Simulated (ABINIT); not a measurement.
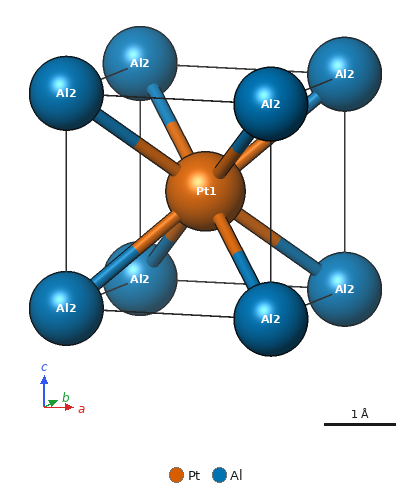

*The structure (ball-and-stick view of the cell of the calculation, seen slightly off an axis; atoms are numbered from 1 in the order of the input). An atom can appear more than once, as a periodic image.*

Near neighbours in the periodic cell (some may lie outside the picture): Pt has 8 Al at 2.68 Å; Al has 8 Pt at 2.68 Å.

**Phonon calculation, with input and output: AlPt (part 1 of 2)**

AlPt (Pm-3m, 2 atoms in the cell), computed with Kohn-Sham DFT of a periodic cell, LDA, HGH LDA, no spin polarisation (ABINIT 10.8.3).

The structure derives from a Materials Project entry.

What the program printed
```
.Version 10.8.3 of ABINIT
 DATASET    1 : space group Pm -3 m (#221); Bravais cP (primitive cubic)
================================================================================
 Values of the parameters that define the memory need for DATASET  1.
     intxc =       0    ionmov =       0      iscf =       7    lmnmax =       6
     lnmax =       6     mgfft =      27  mpssoang =       3    mqgrid =    3001
     natom =       2  nloc_mem =       1    nspden =       1   nspinor =       1
    nsppol =       1      nsym =      48    n1xccc =       0    ntypat =       2
    occopt =       3   xclevel =       1
       mpw =        1000          nfft =       19683          nkpt =          84
================================================================================
================================================================================

 DATASET    2 : space group Pm -3 m (#221); Bravais cP (primitive cubic)
================================================================================
 Values of the parameters that define the memory need for DATASET  2 (RF).
     intxc =       0      iscf =       7    lmnmax =       6     lnmax =       6
     mgfft =      27  mpssoang =       3    mqgrid =    3001     natom =       2
  nloc_mem =       1    nspden =       1   nspinor =       1    nsppol =       1
      nsym =      48    n1xccc =       0    ntypat =       2    occopt =       3
   xclevel =       1
      nfft =       19683          nkpt =         868
================================================================================
================================================================================

--------------------------------------------------------------------------------
------------- Echo of variables that govern the present computation ------------
--------------------------------------------------------------------------------
 -outvars: echo values of preprocessed input variables --------
            acell      1.8897261259E+00  1.8897261259E+00  1.8897261259E+00 Bohr
              amu      1.95080000E+02  2.69815390E+01
             ecut      2.20000000E+01 Hartree
           getwfk1          0
           getwfk2          1
                       outvar_i_n : Printing only first  50 k-points.
              ixc           7
           jdtset        1    2
                       outvar_i_n : Printing only first  50 k-points.
           kptopt1          1
           kptopt2          2
         kptrlatt       12    0    0      0   12    0      0    0   12
          kptrlen      7.01061029E+01
            natom           2
            nband1         15
            nband2         15
           nbdbuf1          4
           nbdbuf2          2
           ndtset           2
            ngfft          27      27      27
             nkpt1         84
             nkpt2        868
            nline1          6
            nline2          4
             nqpt1          0
             nqpt2          1
            nstep          80
             nsym          48
           ntypat           2
                       prtocc : prtvol=0, do not print more k-points.
                       prtocc : prtvol=0, do not print more k-points.
           occopt           3
        optdriver1          0
        optdriver2          1
           prtden           0
        prtebands           0
           prteig           0
            prtwf1          1
            prtwf2          0
           rfphon1          0
           rfphon2          1
            rprim      3.0915460000E+00  0.0000000000E+00  0.0000000000E+00
                       0.0000000000E+00  3.0915460000E+00  0.0000000000E+00
                       0.0000000000E+00  0.0000000000E+00  3.0915460000E+00
          spgroup         221
           tolvrs1     1.00000000E-15
           tolvrs2     1.00000000E-08
           tolwfr1     1.00000000E-14
           tolwfr2     0.00000000E+00
           tsmear      4.99791000E-03 Hartree
            typat      1  2
                       outvars : Printing only first  50 k-points.
           xangst      1.5457730000E+00  1.5457730000E+00  1.5457730000E+00
                       0.0000000000E+00  0.0000000000E+00  0.0000000000E+00
            xcart      2.9210876228E+00  2.9210876228E+00  2.9210876228E+00
                       0.0000000000E+00  0.0000000000E+00  0.0000000000E+00
             xred      5.0000000000E-01  5.0000000000E-01  5.0000000000E-01
                       0.0000000000E+00  0.0000000000E+00  0.0000000000E+00
            znucl       78.00000   13.00000

================================================================================

 chkinp: Checking input parameters for consistency, jdtset=   1.

 chkinp: Checking input parameters for consistency, jdtset=   2.

================================================================================
== DATASET  1 ==================================================================

--- !DatasetInfo
iteration_state: {dtset: 1, }
dimensions: {natom: 2, nkpt: 84, mband: 15, nsppol: 1, nspinor: 1, nspden: 1, mpw: 1000, }
cutoff_energies: {ecut:  22.0, pawecutdg:  -1.0, }
electrons: {nelect:   1.30000000E+01, charge:   0.00000000E+00, occopt:   3.00000000E+00, tsmear:   4.99791000E-03, }
meta: {optdriver: 0, ionmov: 0, optcell: 0, iscf: 7, paral_kgb: 0, }
...

 Exchange-correlation functional for the present dataset will be:
  LDA: Perdew-Wang 92 LSD fit to Ceperley-Alder data - ixc=7
  J.P.Perdew and Y.Wang, PRB 45, 13244 (1992)

 Real(R)+Recip(G) space primitive vectors, cartesian coordinates (Bohr,Bohr^-1):
 R(1)=  5.8421752  0.0000000  0.0000000  G(1)=  0.1711691  0.0000000  0.0000000
 R(2)=  0.0000000  5.8421752  0.0000000  G(2)=  0.0000000  0.1711691  0.0000000
 R(3)=  0.0000000  0.0000000  5.8421752  G(3)=  0.0000000  0.0000000  0.1711691
 Unit cell volume ucvol=  1.9939935E+02 bohr^3
 Angles (23,13,12)=  9.00000000E+01  9.00000000E+01  9.00000000E+01 degrees

 getcut: wavevector=  0.0000  0.0000  0.0000  ngfft=  27  27  27
         ecut(hartree)=     22.000   => boxcut(ratio)=   2.10777

--- Pseudopotential description ------------------------------------------------
- pspini: atom type   1  psp file is ./Pt.hgh
  78.00000  10.00000     10605                znucl, zion, pspdat
    3    1    2    0      2001   0.00000      pspcod,pspxc,lmax,lloc,mmax,r2well

 pspatm : COMMENT -
  the projectors are not normalized,
  so that the KB energies are not consistent with
  definition in PRB44, 8503 (1991).
  However, this does not influence the results obtained hereafter.

- pspini: atom type   2  psp file is ./Al.hgh
  13.00000   3.00000     10605                znucl, zion, pspdat
    3    1    1    0      2001   0.00000      pspcod,pspxc,lmax,lloc,mmax,r2well

 pspatm : COMMENT -
  the projectors are not normalized,
  so that the KB energies are not consistent with
  definition in PRB44, 8503 (1991).
  However, this does not influence the results obtained hereafter.

   7.28891116E+02                                ecore*ucvol(ha*bohr**3)
--------------------------------------------------------------------------------

================================================================================

--- !BeginCycle
iteration_state: {dtset: 1, }
solver: {iscf: 7, nstep: 80, nline: 6, wfoptalg: 0, }
tolerances: {tolwfr: 1.00E-14, tolvrs: 1.00E-15, }
...

     iter   Etot(hartree)      deltaE(h)  residm     vres2
 ETOT  1  -27.800340647821    -2.780E+01 1.914E-02 1.746E+03
 ETOT  2  -27.876030899614    -7.569E-02 1.586E-04 1.222E+03
 ETOT  3  -28.466532433080    -5.905E-01 1.178E-02 5.742E+01
 ETOT  4  -28.486671624813    -2.014E-02 1.861E-04 1.037E+01
 ETOT  5  -28.490354763243    -3.683E-03 7.361E-05 5.952E-01
 ETOT  6  -28.490648154298    -2.934E-04 4.644E-06 4.767E-04
 ETOT  7  -28.490648350548    -1.962E-07 8.080E-09 8.193E-05
 ETOT  8  -28.490648393420    -4.287E-08 5.284E-10 1.272E-06
 ETOT  9  -28.490648394057    -6.361E-10 9.982E-12 1.359E-09
 ETOT 10  -28.490648394057    -5.684E-13 1.651E-14 5.566E-11
 ETOT 11  -28.490648394057     2.487E-14 9.060E-15 1.382E-12
 ETOT 12  -28.490648394057    -5.329E-14 8.934E-15 3.875E-14
 ETOT 13  -28.490648394057    -3.197E-14 8.908E-15 1.016E-15
 ETOT 14  -28.490648394057    -1.741E-13 8.911E-15 2.196E-20

 At SCF step   14  max residual=  8.91E-15 < tolwfr=  1.00E-14 AND vres2   =  2.20E-20 < tolvrs=  1.00E-15 =>converged.

 Cartesian components of stress tensor (hartree/bohr^3)
  sigma(1 1)=  2.96780958E-04  sigma(3 2)=  0.00000000E+00
  sigma(2 2)=  2.96780958E-04  sigma(3 1)=  0.00000000E+00
  sigma(3 3)=  2.96780958E-04  sigma(2 1)=  0.00000000E+00

--- !ResultsGS
iteration_state: {dtset: 1, }
comment   : Summary of ground state results
lattice_vectors:
- [  5.8421752,   0.0000000,   0.0000000, ]
- [  0.0000000,   5.8421752,   0.0000000, ]
- [  0.0000000,   0.0000000,   5.8421752, ]
lattice_lengths: [   5.84218,    5.84218,    5.84218, ]
lattice_angles: [ 90.000,  90.000,  90.000, ] # degrees, (23, 13, 12)
lattice_volume:   1.9939935E+02
convergence: {deltae: -1.741E-13, res2:  2.196E-20, residm:  8.911E-15, diffor: null, }
etotal    :  -2.84906484E+01
entropy   :   0.00000000E+00
fermie    :   2.29060595E-01
cartesian_stress_tensor: # hartree/bohr^3
- [  2.96780958E-04,   0.00000000E+00,   0.00000000E+00, ]
- [  0.00000000E+00,   2.96780958E-04,   0.00000000E+00, ]
- [  0.00000000E+00,   0.00000000E+00,   2.96780958E-04, ]
pressure_GPa:  -8.7316E+00
xred      :
- [  5.0000E-01,   5.0000E-01,   5.0000E-01, Pt]
- [  0.0000E+00,   0.0000E+00,   0.0000E+00, Al]
cartesian_forces: # hartree/bohr
- [ -0.00000000E+00,  -0.00000000E+00,  -0.00000000E+00, ]
- [ -0.00000000E+00,  -0.00000000E+00,  -0.00000000E+00, ]
force_length_stats: {min:   0.00000000E+00, max:   0.00000000E+00, mean:   0.00000000E+00, }
...

 Integrated electronic density in atomic spheres:
 ------------------------------------------------
 Atom  Sphere_radius  Integrated_density
    1        2.00000          6.72537264
    2        2.00000          0.86501861
================================================================================

 ----iterations are completed or convergence reached----

 Mean square residual over all n,k,spin=   17.157E-16; max=  89.114E-16
 reduced coordinates (array xred) for    2 atoms
       0.500000000000      0.500000000000      0.500000000000
       0.000000000000      0.000000000000      0.000000000000
 rms dE/dt=  0.0000E+00; max dE/dt=  0.0000E+00; dE/dt below (all hartree)
    1       0.000000000000      0.000000000000      0.000000000000
    2       0.000000000000      0.000000000000      0.000000000000

 cartesian coordinates (angstrom) at end:
    1      1.54577300000000     1.54577300000000     1.54577300000000
    2      0.00000000000000     0.00000000000000     0.00000000000000

 cartesian forces (hartree/bohr) at end:
    1     -0.00000000000000    -0.00000000000000    -0.00000000000000
    2     -0.00000000000000    -0.00000000000000    -0.00000000000000
 frms,max,avg= 0.0000000E+00 0.0000000E+00   0.000E+00  0.000E+00  0.000E+00 h/b

 cartesian forces (eV/Angstrom) at end:
    1     -0.00000000000000    -0.00000000000000    -0.00000000000000
    2     -0.00000000000000    -0.00000000000000    -0.00000000000000
 frms,max,avg= 0.0000000E+00 0.0000000E+00   0.000E+00  0.000E+00  0.000E+00 e/A
 length scales=  1.889726125908  1.889726125908  1.889726125908 bohr
              =  1.000000000000  1.000000000000  1.000000000000 angstroms
 Fermi (or HOMO) energy (hartree) =   0.22906   Average Vxc (hartree)=  -0.42014
 Eigenvalues (hartree) for nkpt=  84  k points:
 kpt#   1, nband= 15, wtk=  0.00058, kpt=  0.0000  0.0000  0.0000 (reduced coord)
  -0.19728    0.02274    0.02274    0.13069    0.13069    0.13069    0.37273    0.37273
   0.37273    0.56862    0.57257    0.57257    0.93043    0.93043    0.93043
      occupation numbers for kpt#   1
   2.00000    2.00000    2.00000    2.00000    2.00000    2.00000    0.00000    0.00000
   0.00000    0.00000    0.00000    0.00000    0.00000    0.00000    0.00000
 prteigrs : prtvol=0 or 1, do not print more k-points.

--- !EnergyTerms
iteration_state     : {dtset: 1, }
comment             : Components of total free energy in Hartree
kinetic             :  2.03164897429904E+01
hartree             :  4.01226383687376E+00
xc                  : -5.34313825866536E+00
Ewald energy        : -3.05863457050046E+01
psp_core            :  3.65543374138248E+00
local_psp           : -5.88321756102241E+00
non_local_psp       : -1.46607112281309E+01
internal            : -2.84892254315767E+01
'-kT*entropy'       : -1.42296248062429E-03
total_energy        : -2.84906483940573E+01
total_energy_eV     : -7.75270037849133E+02
band_energy         :  8.09243785262568E-01
...

 Cartesian components of stress tensor (hartree/bohr^3)
  sigma(1 1)=  2.96780958E-04  sigma(3 2)=  0.00000000E+00
  sigma(2 2)=  2.96780958E-04  sigma(3 1)=  0.00000000E+00
  sigma(3 3)=  2.96780958E-04  sigma(2 1)=  0.00000000E+00

-Cartesian components of stress tensor (GPa)         [Pressure= -8.7316E+00 GPa]
- sigma(1 1)=  8.73159726E+00  sigma(3 2)=  0.00000000E+00
- sigma(2 2)=  8.73159726E+00  sigma(3 1)=  0.00000000E+00
- sigma(3 3)=  8.73159726E+00  sigma(2 1)=  0.00000000E+00
```
